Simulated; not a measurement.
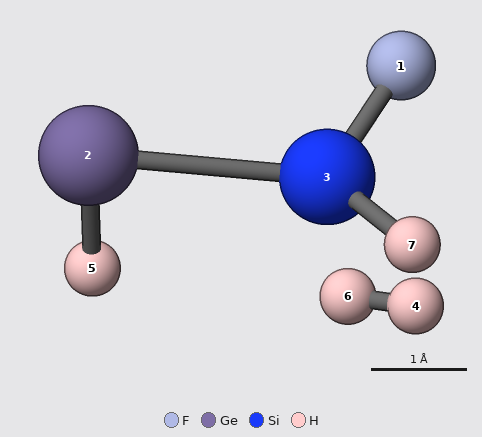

Figure 1. The input geometry (ball-and-stick view, seen at a tilt; atoms are numbered from 1 in the order of the input). Sticks mark near contacts. Bond lengths as drawn: F–Si 1.57 Å, Ge–H 1.59 Å, Ge–Si 2.52 Å, H–H 0.78 Å and H–Si 1.48 Å.

**Single-point calculation, with input and output: GeSiH₄F (charge +1)**

System: GeSiH₄F, charge +1.
Method: RKS PBE-D4/def2-TZVPP.

The geometry comes from this level: PBE0-D4/def2-TZVP.

## Input file
```yaml
crystal:
  periodic: [false, false, false]
  atoms:
    - {symbol: F, position_ang: [-0.528040, -1.311771, 1.766198]}
    - {symbol: Ge, position_ang: [-0.923429, 0.056268, -1.424874]}
    - {symbol: Si, position_ang: [0.332143, -0.596699, 0.663606]}
    - {symbol: H, position_ang: [0.907899, 0.828463, 2.025894]}
    - {symbol: H, position_ang: [-0.751305, 1.545421, -0.886556]}
    - {symbol: H, position_ang: [0.353660, 1.156398, 1.594034]}
    - {symbol: H, position_ang: [1.768363, -0.913672, 0.857870]}
basis:
  gaussian: {orbitals: def2-TZVPP}
total_charge: 1
hamiltonian: {xc: pbe, dispersion: d4}
```

Machine: 2 threads of Intel Xeon @ 2.50GHz, 31 GiB of memory available, shared host.

Run as:
```bash
dft run in.yaml --threads 2 --pin off --events-out ev --progress --plain --max-ram 4352MiB
```

## The program's output
```
Functional definition: PBE
  name "PBE"
  cite "Perdew, Burke & Ernzerhof, Phys. Rev. Lett. 77, 3865 (1996) doi:10.1103/PhysRevLett.77.3865"
  parent pbe
  parameter kappa = 0.804
  parameter beta = 0.06672455060314922
  exchange = pbe_x(kappa = kappa, mu = beta*pi^2/3)
  correlation = pbe_c(beta = beta)
1038 factors; their error is unknown
mean field evaluation 1: about -67144.5929 eV, gradient 8.4e1 eV
mean field evaluation 2: about -66892.1883 eV, gradient 2.7e2 eV
mean field evaluation 4: about -67154.8769 eV, gradient 1.8e1 eV
mean field evaluation 8: about -67155.6690 eV, gradient 1.8e-1 eV
mean field evaluation 16: about -67155.6401 eV, gradient 1.5e-4 eV
mean field -67155.64013374 eV, -2467.9242551873 hartree, gradient 7.1e-5 eV, S^2 0.000000; 0 other end points of the search recorded, 0 dependent functions left out
reference -67155.64017079 eV, -2467.9242565488 hartree; 29, 29 occupied and 148, 148 virtual orbitals, 1038 factors
Total energy: -67155.76492446 eV, -2467.9288411615 hartree
```

## Key numbers

```json
{"quantity": "outcome", "value": "converged"}
{"quantity": "total energy", "value": "−67155.7649 eV"}
{"quantity": "mean-field energy", "value": "−67155.6402 eV"}
{"quantity": "dispersion energy", "value": "−0.1248 eV"}
{"quantity": "SCF solution under orbital rotations", "value": "stable"}
{"quantity": "wall time", "value": "2.1 s (CPU time 3.9 s)"}
{"quantity": "peak memory", "value": "0.21 GiB"}
```
